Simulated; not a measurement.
**TiNbAlC (P-3m1): ballistic conductance**

Is TiNbAlC (P-3m1) a good ballistic conductor along one low-index direction?

Method: plane-wave DFT, PBE, PAW files; ballistic transport by layer matching (Landauer), zero bias.

## (1) The starting structure

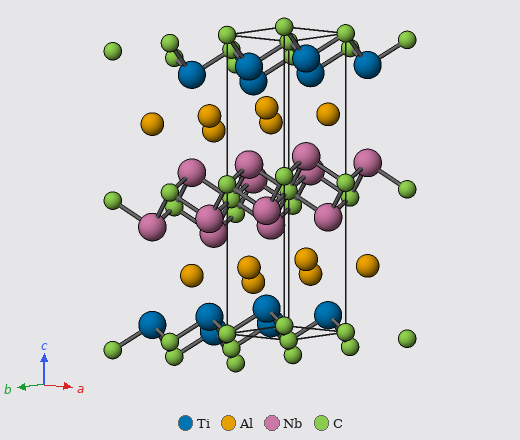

The cell as given, from a free direction (titanium blue, aluminium orange, niobium pink, carbon green). 2×3×1 cells are drawn. Bonds to atoms that aren't drawn are left out. Some periodic images of atoms are drawn too.

## (2) Ground state

A single point of the primitive cell comes first: the pressure and the density of states show where the cell and the Fermi level stand.

Contents of input.yaml:

```yaml
crystal:
  lattice:
    - [3.1032541746, 0.0, 0.0]
    - [-1.5516270873, 2.6874969496, 0.0]
    - [0.0, 0.0, 13.833472]
  atoms:
    - { symbol: Ti, position: [0.6666666667, 0.3333333333, 0.917605] }
    - { symbol: Ti, position: [0.3333333333, 0.6666666667, 0.082395] }
    - { symbol: Al, position: [0.3333333333, 0.6666666667, 0.754383] }
    - { symbol: Al, position: [0.6666666667, 0.3333333333, 0.245617] }
    - { symbol: Nb, position: [0.3333333333, 0.6666666667, 0.409969] }
    - { symbol: Nb, position: [0.6666666667, 0.3333333333, 0.590031] }
    - { symbol: C, position: [0.0, 0.0, 0.5] }
    - { symbol: C, position: [0.0, 0.0, 0.0] }
hamiltonian:
  xc: pbe
scf:
  occupations: { method: methfessel_paxton, width: 0.1 }
kpoints:
  mp_grid: { grid: [15, 15, 3] }
output:
  dos: { projected: false, e_range: [-8, 6], de: 0.05 }
  forces: true
  stress: true
```

The run is started by

```
> dft run input.yaml --threads 2 --pin off --max-ram 4096MiB --backend cpu --events-out ev --progress --plain --runs-dir out
```

Numbers of over 12 decimals in the logs are rounded to 6 here.

Log:

```text
Engine: dft, x86_64-unknown-linux-gnu
Pseudopotentials: kind: paw
Pseudopotential: Ti, paw, valence charge 12, recommended cutoff 420 eV (normal), Ti.paw
Pseudopotential: Al, paw, valence charge 3, recommended cutoff 420 eV (normal), Al.paw
Pseudopotential: Nb, paw, valence charge 13, recommended cutoff 420 eV (normal), Nb.paw
Pseudopotential: C, paw, valence charge 4, recommended cutoff 420 eV (normal), C.paw
Functional definition: PBE
  parameter kappa = 0.804
  parameter beta = 0.066725
  exchange = pbe_x(kappa = kappa, mu = beta*pi^2/3)
  correlation = pbe_c(beta = beta)
Crystal: 8 atoms, lattice volume = 115.371 Å³
Basis set: ecut = 420 eV, 2231 PW (Γ), exchange–correlation on 48×48×192 points (8 copies of the dense FFT grid, shifted against one another)
Bands: 40, of which v1, the nominal top of the filled ones, is band 32 counted from 1 (31 counted from 0)
Symmetry: 12 space group operations
Space group: P-3m1 (ITA 164), of the structure as read, at distance tolerance 4.9e-5 Å
k-points: 73 of 675
Non-local potential: Ti, projectors of the file, l = 0: 3, l = 1: 2, l = 2: 3, l = 3: 1
Non-local potential: Al, projectors of the file, l = 0: 2, l = 1: 2, l = 2: 1
Non-local potential: Nb, projectors of the file, l = 0: 3, l = 1: 2, l = 2: 2, l = 3: 1
Non-local potential: C, projectors of the file, l = 0: 2, l = 1: 2, l = 2: 1
PAW form: soft (Blöchl's): semilocal exchange-correlation on the pseudo side does not see the compensation charge
PAW one-centre angular grid: Ti, 590 points (default); XC on 64 Gauss nodes
PAW one-centre angular grid: Al, 110 points (default); XC on 64 Gauss nodes
PAW one-centre angular grid: Nb, 590 points (default); XC on 64 Gauss nodes
PAW one-centre angular grid: C, 110 points (default); XC on 64 Gauss nodes
Initial density: superposition of atomic densities (neutral atoms: chi_scale 0, normalization atom), corrected by the library's trained network
Initial wavefunctions: pseudopotential atomic-orbital guess
Functional: x = pbe(κ = 0.804, μ = 0.219515), c = pbe(β = 0.066725)
SCF iter   1: F=—  HF=-15685.862965 eV  |F-HF|=—  |Δ(HF+E_count)|=         —  Δρ=4.71e-3  dr2=1.92e-1  ethr=1.77e-3  ⟨swp⟩=6.0  Hψ=12115  notcnv=0
preconditioner: auto → Kerker (q_TF=auto, 2.473 Å⁻¹)  [metal: Δε(μ)=0.008 eV  Ē_g=5.685 eV  σ=0.100 eV  W_gap=0.07  n_scr=28 (ndim 8)  ℏωp=19.6 eV  f_vac=0.000  D(μ)=2.24/eV (n_scr^D=8)]
SCF iter   2: F=—  HF=-15685.858794 eV  |F-HF|=—  |Δ(HF+E_count)|=   4.17e-3  S|Δr|=    0.00e0  Δρ=2.59e-3  dr2=7.03e-2  ethr=3.00e-4  ⟨swp⟩=1.0  Hψ=3504  notcnv=0  defer=1
SCF iter   3: F=—  HF=-15685.856897 eV  |F-HF|=—  |Δ(HF+E_count)|=   1.90e-3  S|Δr|=    0.00e0  Δρ=4.05e-4  dr2=1.62e-3  ethr=1.10e-4  ⟨swp⟩=1.0  Hψ=2744  notcnv=0  defer=1
SCF iter   4: F=—  HF=-15685.856805 eV  |F-HF|=—  |Δ(HF+E_count)|=   9.16e-5  S|Δr|=    0.00e0  Δρ=1.55e-4  dr2=1.32e-4  ethr=2.54e-6  ⟨swp⟩=1.4  Hψ=2780  notcnv=0  defer=1
SCF iter   5: F=—  HF=-15685.856796 eV  |F-HF|=—  |Δ(HF+E_count)|=   8.92e-6  S|Δr|=    0.00e0  Δρ=5.80e-5  dr2=5.66e-6  ethr=2.07e-7  ⟨swp⟩=2.1  Hψ=3456  notcnv=0  defer=1
SCF iter   6: F=—  HF=-15685.856794 eV  |F-HF|=—  |Δ(HF+E_count)|=   1.53e-6  S|Δr|=    0.00e0  Δρ=1.22e-5  dr2=4.31e-7  ethr=8.84e-9  ⟨swp⟩=2.0  Hψ=3845  notcnv=0  defer=1
SCF iter   7: F=-15685.856794 eV  HF=-15685.856794 eV  |F-HF|=1.76e-8  |Δ(HF+E_count)|=   4.80e-8  S|Δr|=    0.00e0  Δρ=3.26e-6  dr2=2.24e-8  ethr=1.56e-10  ⟨swp⟩=8.9  Hψ=11304  notcnv=0
SCF 1 converged in 7 iterations: F = -15685.856794 eV  dr2 = 2.24e-8
  greatest PAW one-centre occupation: 0.999 electrons in one spin orbital (limit 2), on the Ti atom at site 1 (counted from 0), in its partial waves of l = 0
SCF converged after 7 iterations
Stability not checked: this state was not tested for a lower state beside it, because cold or Methfessel-Paxton smearing, or corrected tetrahedra, fill the levels in a way that the test cannot read (fill_not_monotonic; see scf.lower_state_search)
Free energy (F): -15685.856794 eV
Harris-Foulkes:  -15685.856794 eV  (|F-HF|=1.76e-8)
Internal energy: -15685.857635 eV  (E = F + TS)
E sigma→0 (E₀):  -15685.857005 eV
Entropy (-TS):   0.000841 eV (0.105 meV/atom)
Fermi energy:    13.006820 eV
--- Per-component energies (eV) ---
  E_band       = -511.469337
  E_kinetic    = 1557.293840
  E_local      = -5289.716498  (includes V_loc(G=0)·N_el)
  E_nonlocal   = 323.848396
  E_hartree    = 2160.666190
  E_xc         = -724.616419
  E_vxc        = -850.964847  (∫ρ·V_xc dr)
  E_paw        = -9372.258184  (= ΣΔE_a)
  E_vpaw       = -573.258647  (= ΣTr[D̂ρ^β])
  E_aug_tail   = 0.000273  (compensation charges beyond the density's cutoff)
  E_ewald      = -4341.075233
  E_smearing   = 0.000841  (= −TS)
  E_closure    = -0.000000  (closes the sum)
  Σ components = -15685.856794   (vs F -15685.856794, Δ=0.00e0)
--- Forces (eV/Å), atoms counted from 1 ---
  atom   1  Ti     0.00000000    -0.00000000     0.08351727
  atom   2  Ti    -0.00000000     0.00000000    -0.08351727
  atom   3  Al    -0.00000000     0.00000000    -0.01859563
  atom   4  Al    -0.00000000    -0.00000000     0.01859563
  atom   5  Nb     0.00000000     0.00000000     0.13188555
  atom   6  Nb     0.00000000    -0.00000000    -0.13188555
  atom   7  C      0.00000000     0.00000000     0.00000000
  atom   8  C     -0.00000000     0.00000000     0.00000000
  max |Σ_I F_I| component: 2.31e-17 eV/Å
--- Stress (GPa, compression-positive) ---
       -1.300103       0.000000       0.000000
        0.000000      -1.300103      -0.000000
        0.000000       0.000000      -0.178477
  P = ⅓ Tr σ = -0.9262 GPa (-9.262 kbar)
--- Band table (eV; the first three rows and the last of 73) ---
  k-point 0: bands = [... 28 lower, 11.7849, 12.6927, 12.6927, 13.6023, 13.8032, 13.8032, 14.1281, 14.1281, ... 4 higher]
  k-point 1: bands = [... 28 lower, 11.9199, 12.6928, 12.6928, 13.6019, 13.8032, 13.8032, 14.1287, 14.1287, ... 4 higher]
  k-point 2: bands = [... 28 lower, 11.8509, 12.4867, 12.7936, 13.6046, 13.6935, 13.8539, 13.8804, 14.0296, ... 4 higher]
  k-point 72: bands = [... 28 lower, 11.4624, 11.4624, 11.8073, 11.8073, 12.5437, 13.0944, 14.3745, 14.3745, ... 4 higher]
```

It took 5.4 s on 2 threads of AMD EPYC 9R45, shared host; peak memory 0.64 GiB.

The column dr2 measures how far the density is from self-consistency, as an energy; F and HF (Harris–Foulkes) agree once it is small.

This step gave:

```yaml
free_energy: -15685.8568 eV
energy_at_zero_smearing: -15685.8570 eV
fermi_energy: 13.01 eV
pressure: -0.9262 GPa
```

The density of states has structure finer than the step of the table below, so its rows give means over 0.5 eV, whole bins alone (the curve runs from -8 to 1.45 eV). Peaks (eV: height): -4.10: 8.69, -3.75: 12.6, -2.75: 9.97, -2.40: 9.21, -1.75: 10.1, -1.25: 8.00, -1.10: 11.1.

Cut short of the highest computed levels, where the bands run out. The density of states by energy, zero at the Fermi level; means over each step:

| energy (eV) | density of states (states/eV a cell) |
| --- | --- |
| -7.5 | 0.751 |
| -7.0 | 0.980 |
| -6.5 | 1.14 |
| -6.0 | 2.10 |
| -5.5 | 1.86 |
| -5.0 | 3.43 |
| -4.5 | 4.38 |
| -4.0 | 5.84 |
| -3.5 | 4.24 |
| -3.0 | 4.70 |
| -2.5 | 5.63 |
| -2.0 | 4.44 |
| -1.5 | 4.76 |
| -1.0 | 6.78 |
| -0.5 | 3.84 |
| 0.0 | 2.35 |
| 0.5 | 3.79 |
| 1.0 | 5.05 |

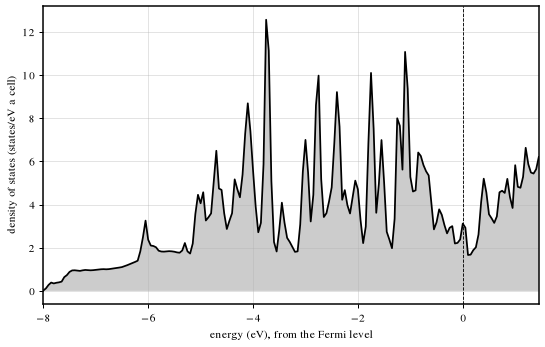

Density of states against energy.

The pressure of -0.93 GPa shows that this functional would shrink the cell, by an amount that the stiffness sets; the lattice is kept as given.

## (3) Current along the normal of (001)

System of this step: TiNbAlC. The structure is trigonal, space group P-3m1 (No. 164). The conventional cell has a = 3.103 Å, b = 3.103 Å, c = 13.833 Å, α = 90.00°, β = 90.00°, γ = 120.00°. C has 6 Ti at 2.12 Å nearest. Nearest to Ti lie 3 C at 2.12 Å and 3 Al at 2.88 Å and 3 Ti at 2.90 Å. Nearest to Al lie 3 Ti at 2.88 Å and 3 Nb at 2.89 Å and 6 Al at 3.10 Å. Nb has 3 C at 2.18 Å and 3 Al at 2.89 Å nearest. Nearest to C lie 6 Nb at 2.18 Å. built on the (0 0 1) plane. Farther neighbours are not listed.

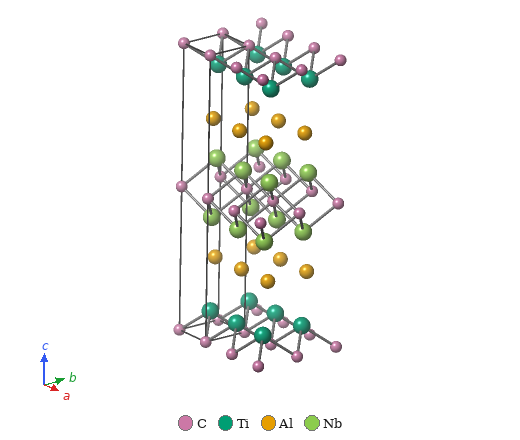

The cell of this step (carbon pink, titanium teal, aluminium orange, niobium green). Bonds to atoms that aren't drawn are left out. 3×2×1 cells are drawn. Some periodic images of atoms are drawn too.

Contents of input.yaml:

```yaml
crystal:
  lattice:
    - [3.1032541746, 0.0, 0.0]
    - [-1.5516270873, 2.6874969496, 0.0]
    - [0.0, 0.0, 13.833472]
  atoms:
    - { symbol: C, position: [0.0, 0.0, 0.0] }
    - { symbol: Ti, position: [0.6666666667, 0.3333333333, 0.082395] }
    - { symbol: Al, position: [0.3333333333, 0.6666666667, 0.245617] }
    - { symbol: Nb, position: [0.6666666667, 0.3333333333, 0.409969] }
    - { symbol: C, position: [0.0, 0.0, 0.5] }
    - { symbol: Nb, position: [0.3333333333, 0.6666666667, 0.590031] }
    - { symbol: Al, position: [0.6666666667, 0.3333333333, 0.754383] }
    - { symbol: Ti, position: [0.3333333333, 0.6666666667, 0.917605] }
hamiltonian:
  xc: pbe
scf:
  occupations: { method: methfessel_paxton, width: 0.1 }
kpoints:
  mp_grid: { grid: [15, 15, 3] }
output:
  transmission:
    leads: [[0, 0]]
    kmesh: [28, 28]
    e_range: [-0.27, 0.27]
    de: 0.036
```

Log:

```text
[...]
Crystal: 8 atoms, lattice volume = 115.371 Å³
Basis set: ecut = 420 eV, 2231 PW (Γ)
Bands: 40, of which v1, the nominal top of the filled ones, is band 32 counted from 1 (31 counted from 0)
Symmetry: 12 space group operations
[...]
k-points: 73 of 675
[...]
SCF iter   1: F=—  HF=-15685.862970 eV  |F-HF|=—  |Δ(HF+E_count)|=         —  Δρ=4.71e-3  dr2=1.92e-1  ethr=1.77e-3  ⟨swp⟩=6.0  Hψ=12107  notcnv=0
[...]
SCF iter   7: F=-15685.856814 eV  HF=-15685.856814 eV  |F-HF|=2.09e-8  |Δ(HF+E_count)|=   5.85e-8  S|Δr|=    0.00e0  Δρ=3.40e-6  dr2=2.54e-8  ethr=1.56e-10  ⟨swp⟩=7.6  Hψ=8038  notcnv=0
SCF 1 converged in 7 iterations: F = -15685.856814 eV  dr2 = 2.54e-8
[...]
transmission: 160 of 1600 steps passed
transmission: 320 of 1600 steps passed
[...]
transmission: 1600 of 1600 steps passed
SCF converged after 7 iterations
[...]
Free energy (F): -15685.856814 eV
[...]
Internal energy: -15685.857654 eV  (E = F + TS)
E sigma→0 (E₀):  -15685.857024 eV
Entropy (-TS):   0.000840 eV (0.105 meV/atom)
Fermi energy:    13.006839 eV
[...]
--- Band table (eV; the first three rows and the last of 73) ---
  k-point 0: bands = [... 28 lower, 11.7850, 12.6928, 12.6928, 13.6024, 13.8032, 13.8032, 14.1281, 14.1281, ... 4 higher]
  k-point 1: bands = [... 28 lower, 11.9200, 12.6928, 12.6928, 13.6019, 13.8032, 13.8032, 14.1287, 14.1287, ... 4 higher]
  k-point 2: bands = [... 28 lower, 11.8509, 12.4867, 12.7936, 13.6046, 13.6935, 13.8539, 13.8804, 14.0296, ... 4 higher]
  k-point 72: bands = [... 28 lower, 11.4624, 11.4624, 11.8073, 11.8073, 12.5437, 13.0944, 14.3746, 14.3746, ... 4 higher]
--- Transmission ---
  basis      : 73 plane waves across, 20 finite elements along
  points     : 80, standing for a mesh of 28 x 28
  filling    : by the input's occupations and mesh, since the crystals that have channels conduct as metals do. If one of these is a semiconductor, that mesh has misplaced its level
  energies   : 16 from -0.270000 to 0.270000 eV about the Fermi level, 0.036000 eV apart; the leads are filled to 0.000000 eV, and channels, transmission and decay are at 0.018000 eV
  crystal 0  : Al2Ti2C2Nb2, at the sites [0, 0], period 13.8335 Å: whole cells are its period
    offset         : up to 0.0000 Å between an atom of the period and one for which it stands
    filled         : 50.2 meV over the level at which it is neutral
    channels       : 1.683673e-1 a spin
    conductance    : 1.1706e14 S/m² at 300 K; may be off by some 0.2 % by where its bands' edges are placed, 30.9 % from the k-mesh, 26.7 % from the distance to neutral
    slowest decay  : 0.0036 /Å at (0.1786, 0.1786)
```

The job ended after 88 s (2 threads; peak memory 0.61 GiB; 1.7 min of CPU time).

This step gave:

| Property | Result |
| --- | --- |
| cell area | 8.340 Å² |
| ballistic conductance of the lead | 1.17e14 S/m² |
| estimated errors of the lead's conductance | 0.2, 30.9, 26.7 % (band edges, k-mesh, distance from neutral) |
| lead conductance per cell | 0.1260 G₀ |

Per spin. Table of open channels, zone mean, lead by energy, zero at the Fermi level:

| energy (eV) | open channels, zone mean, lead |
| --- | --- |
| -0.270 | 0.214 |
| -0.234 | 0.199 |
| -0.198 | 0.168 |
| -0.162 | 0.153 |
| -0.126 | 0.0842 |
| -0.090 | 0.0689 |
| -0.054 | 0.0612 |
| -0.018 | 0.138 |
| 0.018 | 0.168 |
| 0.054 | 0.0918 |
| 0.090 | 0.0995 |
| 0.126 | 0.130 |
| 0.162 | 0.107 |
| 0.198 | 0.115 |
| 0.234 | 0.199 |
| 0.270 | 0.253 |

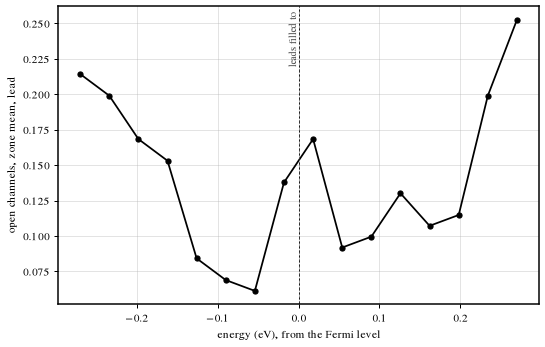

Open channels, zone mean, lead, plotted against energy.

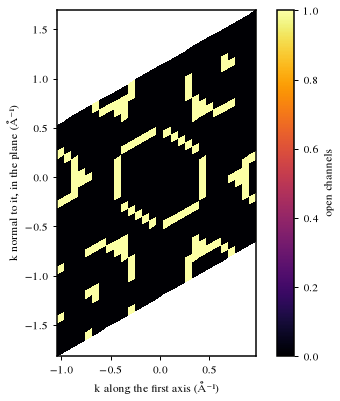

Open channels over k1 and k2. At -0.0180 eV from the Fermi level (the log's summary may quote the solved energy on the other side of it).

K parallel (0, 0); listed up to 1.303 Å⁻¹. Im kz of the slowest decaying states against energy, zero at the Fermi level:

| energy (eV) | decay 1 (Å⁻¹) | decay 2 (Å⁻¹) | decay 3 (Å⁻¹) | decay 4 (Å⁻¹) |
| --- | --- | --- | --- | --- |
| -0.270 | 0.337 | 0.577 | 0.764 | 1.05 |
| -0.234 | 0.343 | 0.614 | 0.759 | 1.05 |
| -0.198 | 0.350 | 0.635 | 0.754 | 1.04 |
| -0.162 | 0.356 | 0.648 | 0.749 | 1.02 |
| -0.126 | 0.361 | 0.657 | 0.744 | 0.993 |
| -0.090 | 0.367 | 0.664 | 0.739 | 0.973 |
| -0.054 | 0.373 | 0.668 | 0.734 | 0.956 |
| -0.018 | 0.378 | 0.671 | 0.728 | 0.939 |
| 0.018 | 0.383 | 0.672 | 0.723 | 0.924 |
| 0.054 | 0.388 | 0.673 | 0.717 | 0.909 |
| 0.090 | 0.393 | 0.672 | 0.711 | 0.894 |
| 0.126 | 0.397 | 0.671 | 0.705 | 0.880 |
| 0.162 | 0.402 | 0.669 | 0.698 | 0.865 |
| 0.198 | 0.406 | 0.667 | 0.692 | 0.850 |
| 0.234 | 0.409 | 0.664 | 0.685 | 0.835 |
| 0.270 | 0.413 | 0.660 | 0.678 | 0.820 |

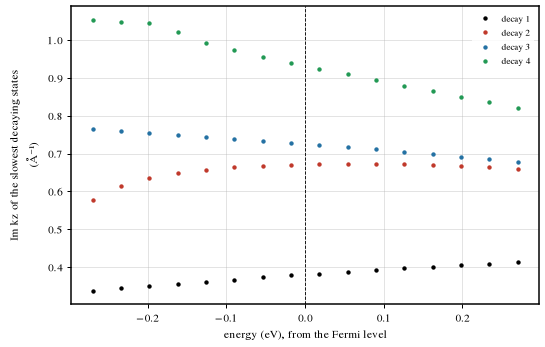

Im kz of the slowest decaying states against energy.

The program's largest error estimate for it is 31 %, from the k-mesh.

By hand: G/A = G0 N/A = 7.748×10⁻⁵ S × 0.1260 / 8.340×10⁻²⁰ m² = 0.117×10¹⁵ S/m², with N the thermal mean of the channels per spin.

(Part 1 of 2 ends here.)

[Logs are printed without paths, hosts, clocks, repeated set-up lines and the standing remarks that a program may print on its own settings, such as how far it seeks lower states.]

[Hosts, paths, dates, database ids (printed as entryN), source tags and the programs' standing remarks are cut or masked in the printed files.]
